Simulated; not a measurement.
# TiAl: 7 runs along one coordinate

System: TiAl (P4/mmm, 2 atoms in the cell).
Method: Kohn-Sham DFT of a periodic cell, LDA, all-electron LAPW, scalar-relativistic, no spin polarisation.

The 7 runs differ only in the geometry, by an even scaling of the cell at fixed fractional positions. The structure derives from an entry of the Crystallography Open Database.

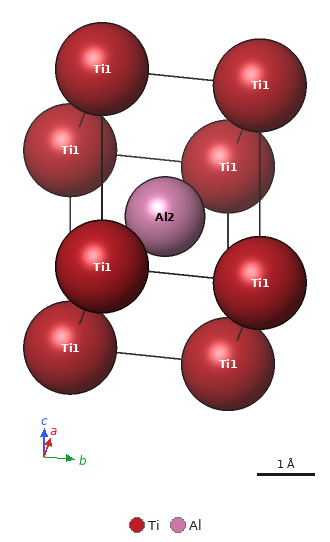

Figure 1. The structure of run 4 (spheres-only view of the cell of the calculation, seen at an oblique angle; atoms are numbered from 1 in the order of the input).

## Input of run 4
```yaml
crystal:
  lattice:
    - [2.8373, 0.0, 0.0]
    - [0.0, 2.8373, 0.0]
    - [0.0, 0.0, 4.0591]
  atoms:
    - { symbol: Ti, position: [0.0, 0.0, 0.0] }
    - { symbol: Al, position: [0.5, 0.5, 0.5] }
kpoints:
  mp_grid: { grid: [9, 9, 7] }
scf:
  occupations: { method: fermi_dirac, width: 0.05 }
hamiltonian:
  xc: lda
  pseudopotentials: { kind: all_electron, lapw: { basis_error: 0.001 } }
output:
  forces: true
  stress: true
  eigenvalues: true
```

Command:
```bash
dft run input.yaml --threads 1 --pin off --max-ram 3072MiB --backend cpu --events-out ev --progress --plain --runs-dir out
```

Run 5 differs from it as follows:
```diff
-    - [2.8373, 0.0, 0.0]
-    - [0.0, 2.8373, 0.0]
-    - [0.0, 0.0, 4.0591]
+    - [2.8560906138, 0.0, 0.0]
+    - [0.0, 2.8560906138, 0.0]
+    - [0.0, 0.0, 4.0859822404]
```

## Results, with one run withheld

```tsv
run	volume per atom (Å³)	free energy per atom, from the lowest run given (meV)	pressure (GPa)
1	15.358	0.00	−0.43
2	15.685	3.50	−2.97
3	16.012	11.92	−5.25
4	16.338	24.77	−7.31
5	16.665	?	?
6	16.992	62.02	−10.83
7	17.319	85.66	−12.33
```

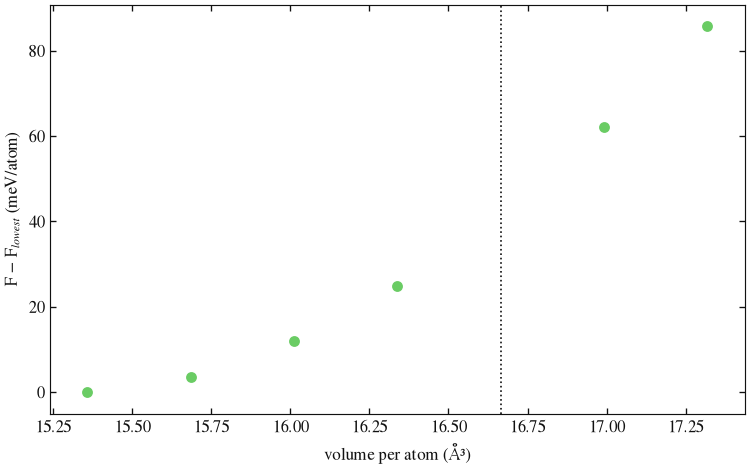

Figure 2. Free energy per atom of the runs given; the dotted line marks run 5.

What should run 5 give?

A cubic polynomial in V^(−2/3) (the Birch–Murnaghan form), fitted to the 6 runs given, misses them by at most 0.01 meV per atom. With x = V^(−2/3) − 0.15581 Å⁻², it reads F = 21.292 − 6680.5 x + 5.2158e+05 x² + 1.3655e+05 x³ (meV per atom). At run 5 it gives 41.60 meV per atom, and the run itself gives 41.61. The slope of the fit gives a pressure −dF/dV of −9.16 GPa there, and the run prints −9.16 GPa. The fit has no minimum inside this range.

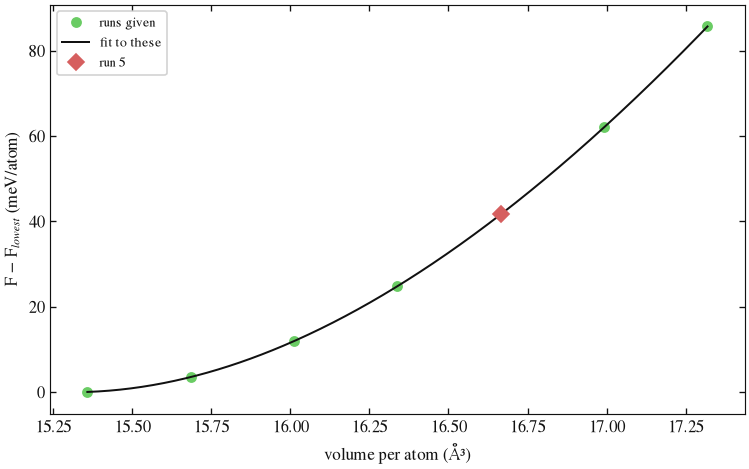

Figure 3. The fit and the withheld run.

## Output, shortened to warnings, some set-up lines, iterations and results (run 5)
```
Basis set: ecut = 226.51468218194762 eV, 255 PW (Γ), exchange–correlation at level 2
Symmetry: 16 space group operations
k-points: 60 of 567
Initial density: superposition of atomic densities (chi_scale 0.1, normalization cell, long waves kept (reshape's long-wave potential 0.00 eV rms))
[...]
SCF iter   1: F=—  HF=-29767.985706 eV  |F-HF|=—  |Δ(HF+E_count)|=         —  Δρ=1.97e-2  dr2=1.84e-1  ethr=7.98e-4  ⟨swp⟩=2.6  Hψ=6784  notcnv=0
SCF iter   2: F=—  HF=-29767.864895 eV  |F-HF|=—  |Δ(HF+E_count)|=   1.21e-1  Δρ=1.40e-2  dr2=1.96e-1  ethr=7.98e-4  ⟨swp⟩=2.2  Hψ=3018  notcnv=0
SCF iter   3: F=—  HF=-29767.875859 eV  |F-HF|=—  |Δ(HF+E_count)|=   1.10e-2  Δρ=1.52e-2  dr2=2.10e-1  ethr=7.98e-4  ⟨swp⟩=3.0  Hψ=3305  notcnv=0  defer=2
SCF iter   4: F=—  HF=-29767.800155 eV  |F-HF|=—  |Δ(HF+E_count)|=   7.57e-2  Δρ=2.90e-3  dr2=2.84e-3  ethr=1.24e-5  ⟨swp⟩=2.1  Hψ=4931  notcnv=0
SCF iter   5: F=—  HF=-29767.799724 eV  |F-HF|=—  |Δ(HF+E_count)|=         —  Δρ=3.20e-4  dr2=7.28e-5  ethr=1.24e-5  ⟨swp⟩=2.0  Hψ=2756  notcnv=0
SCF iter   6: F=—  HF=-29767.799660 eV  |F-HF|=—  |Δ(HF+E_count)|=   6.46e-5  Δρ=6.06e-5  dr2=1.77e-6  ethr=3.16e-7  ⟨swp⟩=2.9  Hψ=2850  notcnv=0
SCF iter   7: F=-29767.799660 eV  HF=-29767.799660 eV  |F-HF|=4.10e-8  |Δ(HF+E_count)|=  6.00e-10  Δρ=1.06e-5  dr2=5.68e-8  ethr=7.68e-9  ⟨swp⟩=2.3  Hψ=2778  notcnv=0
SCF 1 converged in 7 iterations: F = -29767.799660 eV  dr2 = 5.68e-8
SCF converged after 7 iterations
Free energy (F): -29767.799660 eV
Harris-Foulkes:  -29767.799660 eV  (|F-HF|=4.10e-8)
Internal energy: -29767.782506 eV  (E = F + TS)
E sigma→0 (E₀):  -29767.791083 eV
Entropy (-TS):   -0.017154 eV (-8.577 meV/atom)
Fermi energy:    11.506857 eV
--- Per-component energies (eV) ---
  E_band       = -648.654671
  E_kinetic    = 29979.724588
  E_xc         = -1579.559118
  E_electrostatic = -58167.947975  (all electrons and nuclei)
  E_smearing   = -0.017154  (= −TS)
  E_closure    = 0.000000  (closes the sum)
  E_atoms      = -29755.342400  (free atoms, spherical and without spin; not in F)
  Σ components = -29767.799660   (vs F -29767.799660, Δ=0.00e0)
  Basis errors (estimates in eV, not in F): energy 8.9e-5 per atom: plane waves 5.2e-5 (2.6e-5 summed), levels above the bands 1.2e-39, relativity 1.5e-9, radial functions 3.7e-5, core shells 3.6e-8; eigenvalues (radial functions only) 1.5e-6; not estimated: angular momenta, meshes, grids; target …
--- Forces (eV/Å), atoms counted from 1 ---
  atom   1  Ti    -0.00000000     0.00000000     0.00000000
  atom   2  Al     0.00000000    -0.00000000     0.00000000
  max |Σ_I F_I| component: 1.23e-32 eV/Å
--- Stress (GPa, compression-positive) ---
       -9.509783       0.000000       0.000000
        0.000000      -9.509783       0.000000
        0.000000       0.000000      -8.470976
  P = ⅓ Tr σ = -9.1635 GPa (-91.635 kbar)
```

Timing: 7 timed runs behind this (LDA single point; inputs of 2 atoms) needed 6.8 to 7.2 s of wall time each (median 7 s), on one thread of Arm Neoverse V2. The hosts were shared, so the times are rough. The program was a development build.
